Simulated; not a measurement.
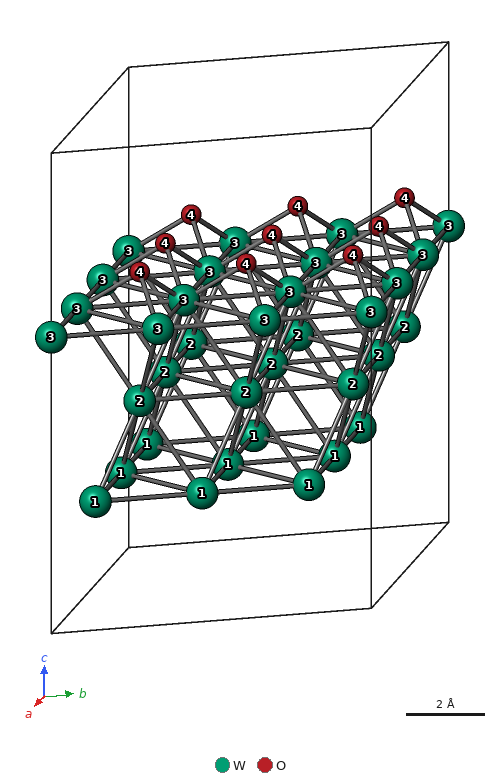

Fig. 1: The input geometry (ball-and-stick view of the 3 × 3 repeat of the cell, with the vacuum cut short, seen slightly off an axis; atoms are numbered from 1 in the order of the input). An atom can appear more than once, as a periodic image.

W$_{3}$O: geometry relaxation (part 1 of 2)

System: W$_{3}$O (slab, 4 atoms in the cell).
Method: DFT PBE, scalar-relativistic, plane waves, PAW, PAW set soft_1, no spin polarisation.

The structure derives from an entry of the Crystallography Open Database. The input holds or restrains some coordinates. Forces given for the steps count only the free coordinates. Figures and captions count atoms from 1; the log counts them from 0 in places.

The input:
```yaml
crystal:
  lattice:
    - [2.8547213222, 0.0, 0.0]
    - [-1.4273606611, 2.4722611858, 0.0]
    - [0.0, 0.0, 20.19734231]
  atoms:
    - { symbol: W, position: [0.6666666667, 0.3333333333, 0.1980458586] }
    - { symbol: W, position: [0.3333333333, 0.6666666667, 0.3143385334] }
    - { symbol: W, position: [0.0, 0.0, 0.4306181564] }
    - { symbol: O, position: [0.3333333333, 0.6666666667, 0.4840905382] }
basis:
  ecutwfc: 420
kpoints:
  mp_grid: { grid: [9, 9, 1] }
hamiltonian:
  xc: pbe
  pseudopotentials: { kind: paw, paw: { folder: soft_1 } }
scf:
  occupations: { method: gaussian, width: 0.1 }
output:
  forces: true
  eigenvalues: true
relax:
  adjacent_minimum: "off"
  f_tol: 0.025
  max_steps: 16
  constraints: [{ sites: [0, 1, 2] }, { sites: [3], fix: xy }]
efield:
  axis: 3
  dipole_correction: true
  ramp_width: 0.04
```

Machine: 1 thread of AMD EPYC 7571, 32 GiB of memory available, shared host.

Launched with:
```bash
dft run input.yaml --threads 1 --pin off --max-ram 3072MiB --backend cpu --events-out ev --progress --plain --runs-dir out
```

Log:
```
Engine: dft, x86_64-unknown-linux-gnu
Pseudopotentials: kind: paw
Pseudopotential: W, paw, valence charge 14, recommended cutoff 420 eV (normal), [file]
Pseudopotential: O, paw, valence charge 6, recommended cutoff 420 eV (normal), [file]
Functional definition: PBE
  parameter kappa = 0.804
  parameter beta = 0.06672455060314922
  exchange = pbe_x(kappa = kappa, mu = beta*pi^2/3)
  correlation = pbe_c(beta = beta)
Crystal: 4 atoms, lattice volume = 142.545 Å³
Basis set: ecut = 420 eV, 2791 PW (Γ), exchange–correlation on 40×40×288 points (8 copies of the dense FFT grid, shifted against one another)
Bands: 29, of which v1, the nominal top of the filled ones, is band 24 counted from 1 (23 counted from 0)
Symmetry: 6 space group operations
Space group: P3m1 (ITA 156), of the structure as read, at distance tolerance 5.2e-5 Å
k-points: 12 of 81 (time reversal used)
Non-local potential: W, projectors of the file, l = 0: 3, l = 1: 2, l = 2: 2, l = 3: 1
Non-local potential: O, projectors of the file, l = 0: 2, l = 1: 2, l = 2: 1
PAW form: soft (Blöchl's): semilocal exchange-correlation on the pseudo side does not see the compensation charge
PAW one-centre angular grid: W, 590 points (default); XC on 64 Gauss nodes
PAW one-centre angular grid: O, 110 points (default); XC on 64 Gauss nodes
Initial density: superposition of atomic densities (neutral atoms: chi_scale 0, normalization atom)
Initial wavefunctions: pseudopotential atomic-orbital guess
Functional: x = pbe(κ = 0.804, μ = 0.2195149727645171), c = pbe(β = 0.06672455060314922)
SCF iter   1: F=—  HF=-31724.980343 eV  |F-HF|=—  |Δ(HF+E_count)|=         —  Δρ=6.90e-2  dr2=1.46e1  ethr=3.10e-3  p=-0.000 e·Å  D=-2.27e-6 V/Å  ΔV_dip=0.00 eV  dr2_dipole=2.81e0  V_vac-E_F(+/−)=7.33/7.33 eV  ⟨swp⟩=7.2  Hψ=1643  notcnv=0
efield: sawtooth ramp at fractional position 0.8211 (placed from the atoms, in the widest stretch of the axis that holds none; the zero of the levels goes with the place), width 0.0400; the density the first Hamiltonian is built on has a dipole p = -0.000 e·Å; the dipole correction subtracts the counter field D = -2.27e-6 V/Å, which shifts the + side's vacuum level by +0.00 eV against the − side's; the planar-averaged density in the ramp window peaks in size at 2.7e-6 e/Å³
preconditioner: auto → LDOS  [metal: Δε(μ)=0.062 eV  Ē_g=7.525 eV  σ=0.100 eV  W_gap=0.33  n_scr=14 (ndim 8)  ℏωp=15.2 eV  f_vac=0.541  D(μ)=5.36/eV (n_scr^D=34)  β→1.0]
SCF iter   2: F=—  HF=-31723.171929 eV  |F-HF|=—  |Δ(HF+E_count)|=    1.81e0  Δρ=3.75e-2  dr2=2.61e0  ethr=3.10e-3  p=0.040 e·Å  D=5.04e-2 V/Å  ΔV_dip=-1.02 eV  dr2_dipole=1.48e-2  V_vac-E_F(+/−)=4.18/5.20 eV  ⟨swp⟩=3.6  Hψ=966  notcnv=0  defer=2
SCF iter   3: F=—  HF=-31722.792610 eV  |F-HF|=—  |Δ(HF+E_count)|=   3.79e-1  Δρ=1.05e-2  dr2=2.55e-1  ethr=3.10e-3  p=0.006 e·Å  D=7.02e-3 V/Å  ΔV_dip=-0.14 eV  dr2_dipole=4.83e-2  V_vac-E_F(+/−)=5.56/5.70 eV  ⟨swp⟩=3.9  Hψ=927  notcnv=0  defer=2
SCF iter   4: F=—  HF=-31722.755122 eV  |F-HF|=—  |Δ(HF+E_count)|=   3.75e-2  Δρ=3.13e-3  dr2=2.78e-2  ethr=5.31e-4  p=-0.015 e·Å  D=-1.92e-2 V/Å  ΔV_dip=0.39 eV  dr2_dipole=2.95e-3  V_vac-E_F(+/−)=5.77/5.38 eV  ⟨swp⟩=2.0  Hψ=532  notcnv=0  defer=2
SCF iter   5: F=—  HF=-31722.756316 eV  |F-HF|=—  |Δ(HF+E_count)|=   1.19e-3  Δρ=1.23e-3  dr2=7.81e-3  ethr=5.79e-5  p=-0.016 e·Å  D=-2.03e-2 V/Å  ΔV_dip=0.41 eV  dr2_dipole=1.41e-4  V_vac-E_F(+/−)=5.75/5.34 eV  ⟨swp⟩=2.2  Hψ=522  notcnv=0  defer=2
SCF iter   6: F=—  HF=-31722.756418 eV  |F-HF|=—  |Δ(HF+E_count)|=   1.02e-4  Δρ=7.92e-4  dr2=1.14e-3  ethr=1.63e-5  p=-0.020 e·Å  D=-2.55e-2 V/Å  ΔV_dip=0.51 eV  dr2_dipole=1.35e-5  V_vac-E_F(+/−)=5.78/5.27 eV  ⟨swp⟩=2.2  Hψ=501  notcnv=0  defer=2
SCF iter   7: F=—  HF=-31722.756285 eV  |F-HF|=—  |Δ(HF+E_count)|=   1.32e-4  Δρ=1.90e-4  dr2=1.51e-4  ethr=2.37e-6  p=-0.022 e·Å  D=-2.77e-2 V/Å  ΔV_dip=0.56 eV  dr2_dipole=2.12e-5  V_vac-E_F(+/−)=5.80/5.24 eV  ⟨swp⟩=2.2  Hψ=597  notcnv=0  defer=2
SCF iter   8: F=—  HF=-31722.756277 eV  |F-HF|=—  |Δ(HF+E_count)|=   8.64e-6  Δρ=6.50e-5  dr2=2.10e-5  ethr=3.15e-7  p=-0.023 e·Å  D=-2.89e-2 V/Å  ΔV_dip=0.58 eV  dr2_dipole=5.96e-8  V_vac-E_F(+/−)=5.80/5.22 eV  ⟨swp⟩=2.2  Hψ=525  notcnv=0  defer=2
SCF iter   9: F=-31722.756274 eV  HF=-31722.756281 eV  |F-HF|=6.30e-6  |Δ(HF+E_count)|=   4.01e-6  Δρ=2.59e-5  dr2=5.83e-6  ethr=3.26e-8  p=-0.023 e·Å  D=-2.97e-2 V/Å  ΔV_dip=0.60 eV  dr2_dipole=1.91e-6  V_vac-E_F(+/−)=5.80/5.20 eV  ⟨swp⟩=9.5  Hψ=1698  notcnv=0
SCF 1 converged in 9 iterations: F = -31722.756274 eV  dr2 = 5.83e-6
  greatest PAW one-centre occupation: 0.999 electrons in one spin orbital (limit 2), on the W atom at site 2 (counted from 0), in its partial waves of l = 0
relax step   1: F+E_penalty+E_count = -31722.75627442 eV  Δ(F+E_penalty+E_count) = +0.000e0 eV  max|allowed force component| = 3.139e0 eV/Å  Δτ_max = 0.0000 Å  (9 SCF iters, dr2 threshold 1.56e-5 eV, accepted)
Initial density: handed on by an earlier stage of this run
Initial wavefunctions: those handed on with the density
iter 1 solved again at ethr=4.22e-4 eV; its pass at ethr=3.10e-3 eV (dr2=2.02e-1 eV) is discarded
SCF iter   1: F=—  HF=-31723.017708 eV  |F-HF|=—  |Δ(HF+E_count)|=         —  Δρ=8.75e-3  dr2=2.20e-1  ethr=4.22e-4  p=-0.023 e·Å  D=-2.97e-2 V/Å  ΔV_dip=0.60 eV  dr2_dipole=7.77e-2  V_vac-E_F(+/−)=5.82/5.22 eV  ⟨swp⟩=2.0  Hψ=1390  notcnv=0  defer=2
efield: sawtooth ramp at fractional position 0.8211 (handed on by an earlier solve), width 0.0400; the density the first Hamiltonian is built on has a dipole p = -0.023 e·Å; the dipole correction subtracts the counter field D = -2.97e-2 V/Å, which shifts the + side's vacuum level by +0.60 eV against the − side's; the planar-averaged density in the ramp window peaks in size at 2.9e-6 e/Å³
preconditioner: auto → LDOS  [insulator: Δε(μ)=0.114 eV  Ē_g=6.559 eV  σ=0.100 eV  W_gap=0.58  n_scr=14 (ndim 8)  ℏωp=15.2 eV  f_vac=0.545  D(μ)=4.05/eV (n_scr^D=14)  ε∞_Penn≈6.4  β→1.0]
SCF iter   2: F=—  HF=-31722.984916 eV  |F-HF|=—  |Δ(HF+E_count)|=   3.28e-2  Δρ=5.37e-3  dr2=4.43e-2  ethr=4.22e-4  p=-0.077 e·Å  D=-9.73e-2 V/Å  ΔV_dip=1.96 eV  dr2_dipole=6.56e-3  V_vac-E_F(+/−)=7.21/5.24 eV  ⟨swp⟩=3.0  Hψ=685  notcnv=0  defer=2
SCF iter   3: F=—  HF=-31722.968900 eV  |F-HF|=—  |Δ(HF+E_count)|=   1.60e-2  Δρ=6.10e-4  dr2=2.11e-3  ethr=9.23e-5  p=-0.056 e·Å  D=-7.17e-2 V/Å  ΔV_dip=1.45 eV  dr2_dipole=4.51e-4  V_vac-E_F(+/−)=6.69/5.24 eV  ⟨swp⟩=2.5  Hψ=633  notcnv=0  defer=2
SCF iter   4: F=—  HF=-31722.968732 eV  |F-HF|=—  |Δ(HF+E_count)|=   1.68e-4  Δρ=1.56e-4  dr2=5.42e-5  ethr=4.39e-6  p=-0.057 e·Å  D=-7.24e-2 V/Å  ΔV_dip=1.46 eV  dr2_dipole=8.70e-6  V_vac-E_F(+/−)=6.71/5.25 eV  ⟨swp⟩=2.2  Hψ=506  notcnv=0  defer=2
SCF iter   5: F=-31722.968728 eV  HF=-31722.968732 eV  |F-HF|=4.92e-6  |Δ(HF+E_count)|=   5.56e-7  Δρ=3.94e-5  dr2=7.47e-6  ethr=1.13e-7  p=-0.057 e·Å  D=-7.21e-2 V/Å  ΔV_dip=1.46 eV  dr2_dipole=1.86e-6  V_vac-E_F(+/−)=6.71/5.25 eV  ⟨swp⟩=9.7  Hψ=1677  notcnv=0
SCF 2 converged in 5 iterations: F = -31722.968728 eV  dr2 = 7.47e-6
relax step   2: F+E_penalty+E_count = -31722.96872753 eV  Δ(F+E_penalty+E_count) = -2.125e-1 eV  max|allowed force component| = 3.408e-1 eV/Å  Δτ_max = 0.1235 Å  (5 SCF iters, dr2 threshold 1.00e-4 eV, accepted)
SCF iter   1: F=—  HF=-31722.972351 eV  |F-HF|=—  |Δ(HF+E_count)|=         —  Δρ=1.34e-3  dr2=3.02e-3  ethr=8.96e-5  p=-0.057 e·Å  D=-7.21e-2 V/Å  ΔV_dip=1.46 eV  dr2_dipole=8.68e-4  V_vac-E_F(+/−)=6.71/5.25 eV  ⟨swp⟩=2.0  Hψ=716  notcnv=0  defer=2
efield: sawtooth ramp at fractional position 0.8211 (handed on by an earlier solve), width 0.0400; the density the first Hamiltonian is built on has a dipole p = -0.057 e·Å; the dipole correction subtracts the counter field D = -7.21e-2 V/Å, which shifts the + side's vacuum level by +1.46 eV against the − side's; the planar-averaged density in the ramp window peaks in size at 2.4e-6 e/Å³
preconditioner: auto → LDOS  [insulator: Δε(μ)=0.109 eV  Ē_g=6.462 eV  σ=0.100 eV  W_gap=0.56  n_scr=14 (ndim 8)  ℏωp=15.2 eV  f_vac=0.544  D(μ)=3.82/eV (n_scr^D=14)  ε∞_Penn≈6.6  β→1.0]
SCF iter   2: F=—  HF=-31722.971755 eV  |F-HF|=—  |Δ(HF+E_count)|=   5.96e-4  Δρ=9.20e-4  dr2=8.51e-4  ethr=6.28e-6  p=-0.063 e·Å  D=-8.03e-2 V/Å  ΔV_dip=1.62 eV  dr2_dipole=1.42e-5  V_vac-E_F(+/−)=6.88/5.26 eV  ⟨swp⟩=3.0  Hψ=656  notcnv=0  defer=2
SCF iter   3: F=—  HF=-31722.971479 eV  |F-HF|=—  |Δ(HF+E_count)|=   2.76e-4  Δρ=1.07e-4  dr2=4.20e-5  ethr=1.77e-6  p=-0.061 e·Å  D=-7.73e-2 V/Å  ΔV_dip=1.56 eV  dr2_dipole=9.80e-6  V_vac-E_F(+/−)=6.82/5.26 eV  ⟨swp⟩=3.0  Hψ=565  notcnv=0  defer=2
iter 4 did not close the SCF: its close was put off until two iterations running show no level that it waits for move by more than its bar (scf_convergence_deferred on its scf_iter line)
SCF iter   4: F=-31722.971474 eV  HF=-31722.971474 eV  |F-HF|=2.69e-7  |Δ(HF+E_count)|=   4.89e-6  Δρ=2.34e-5  dr2=1.12e-6  ethr=1.51e-8  p=-0.061 e·Å  D=-7.75e-2 V/Å  ΔV_dip=1.57 eV  dr2_dipole=1.58e-8  V_vac-E_F(+/−)=6.82/5.26 eV  ⟨swp⟩=9.9  Hψ=1885  notcnv=0
SCF iter   5: F=-31722.971475 eV  HF=-31722.971475 eV  |F-HF|=2.58e-8  |Δ(HF+E_count)|=   2.40e-7  Δρ=6.20e-6  dr2=1.27e-7  ethr=2.32e-9  p=-0.061 e·Å  D=-7.75e-2 V/Å  ΔV_dip=1.56 eV  dr2_dipole=2.77e-8  V_vac-E_F(+/−)=6.83/5.26 eV  ⟨swp⟩=3.0  Hψ=1353  notcnv=0
SCF 3 converged in 5 iterations: F = -31722.971475 eV  dr2 = 1.27e-7
relax step   3: F+E_penalty+E_count = -31722.97147461 eV  Δ(F+E_penalty+E_count) = -2.747e-3 eV  max|allowed force component| = 2.153e-2 eV/Å  Δτ_max = 0.0173 Å  (5 SCF iters, dr2 threshold 7.26e-6 eV, accepted)
iter 1 solved again at ethr=2.63e-10 eV; its pass at ethr=3.10e-3 eV (dr2=1.26e-7 eV) is discarded
SCF iter   1: F=—  HF=-31722.971471 eV  |F-HF|=—  |Δ(HF+E_count)|=         —  Δρ=6.19e-6  dr2=1.27e-7  ethr=2.63e-10  p=-0.061 e·Å  D=-7.75e-2 V/Å  ΔV_dip=1.56 eV  dr2_dipole=2.79e-8  V_vac-E_F(+/−)=6.83/5.26 eV  ⟨swp⟩=1.2  Hψ=986  notcnv=0
efield: sawtooth ramp at fractional position 0.8211 (handed on by an earlier solve), width 0.0400; the density the first Hamiltonian is built on has a dipole p = -0.061 e·Å; the dipole correction subtracts the counter field D = -7.75e-2 V/Å, which shifts the + side's vacuum level by +1.56 eV against the − side's; the planar-averaged density in the ramp window peaks in size at 2.2e-6 e/Å³
preconditioner: auto → LDOS  [insulator: Δε(μ)=0.099 eV  Ē_g=6.457 eV  σ=0.100 eV  W_gap=0.51  n_scr=14 (ndim 8)  ℏωp=15.2 eV  f_vac=0.544  D(μ)=3.82/eV (n_scr^D=14)  ε∞_Penn≈6.6  β→1.0]
SCF iter   2: F=-31722.971475 eV  HF=-31722.971475 eV  |F-HF|=1.47e-9  |Δ(HF+E_count)|=   3.93e-6  Δρ=2.63e-6  dr2=4.47e-8  ethr=2.08e-10  p=-0.061 e·Å  D=-7.75e-2 V/Å  ΔV_dip=1.56 eV  dr2_dipole=4.72e-10  V_vac-E_F(+/−)=6.83/5.26 eV  ⟨swp⟩=4.3  Hψ=1544  notcnv=0
SCF 4 converged in 2 iterations: F = -31722.971475 eV  dr2 = 4.47e-8
relax step   4: F+E_penalty+E_count = -31722.97147468 eV  Δ(F+E_penalty+E_count) = -6.567e-8 eV  max|allowed force component| = 2.147e-2 eV/Å  Δτ_max = 0.0000 Å  (2 SCF iters, accepted)
```

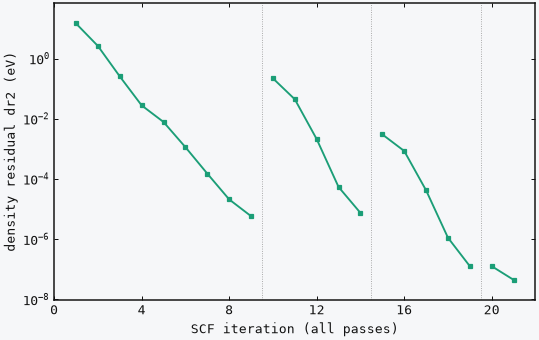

Fig. 2: Convergence of the self-consistent field: density residual dr2 against the SCF iteration. The dotted lines part the SCF passes of the relaxation: geometry steps, rejected trials and re-solves on a re-selected basis. The passes take 9, 5, 5 and 2 iterations.

Timing: the PBE relaxation behind this (4 atoms in its input) took 50 s of wall time on one thread of AMD EPYC 7571. The machine was shared, so the time is rough. The program was a development build.
